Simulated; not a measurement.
# Zone-centre vibrations of NaH

NaH in the cubic space group Fm3̄m, a = 4.691 Å. Zone-centre modes computed with LDA by linear response (a plane-wave cutoff of 1197 eV and 8 × 8 × 8 k-points). Each line is drawn with a width of 12 cm⁻¹, chosen for the plot; the lines are those of transverse modes, and the longitudinal ones of polar modes lie higher.

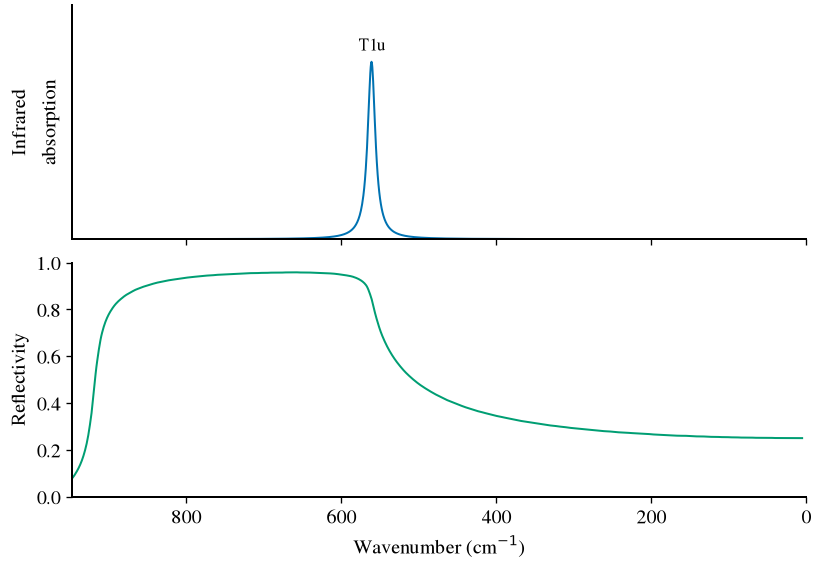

With two atoms in the primitive cell there are 3 optical modes. The two transverse ones lie at 560.8 cm⁻¹; the longitudinal one is lifted by its electric field. No mode appears in both spectra, as must be in a crystal with inversion symmetry. The vibrations raise the dielectric constant from 3.36 (electrons alone) to 8.99. By the Lyddane–Sachs–Teller relation the longitudinal partner of the single infrared mode then lies at 918 cm⁻¹. More than 80 % of the light is reflected from about 555 to 895 cm⁻¹: the reststrahlen band. The reflectivity treats each mode as an oscillator whose damping is assumed to be 2 % of its frequency.

Run time: 74 s on 2 threads of Intel Xeon Platinum 8488C (Sapphire Rapids), shared host (DFPT phonons and Raman tensors, LDA, NaH, 2 atoms, k-mesh 8×8×8, cutoff 1197.3 eV).
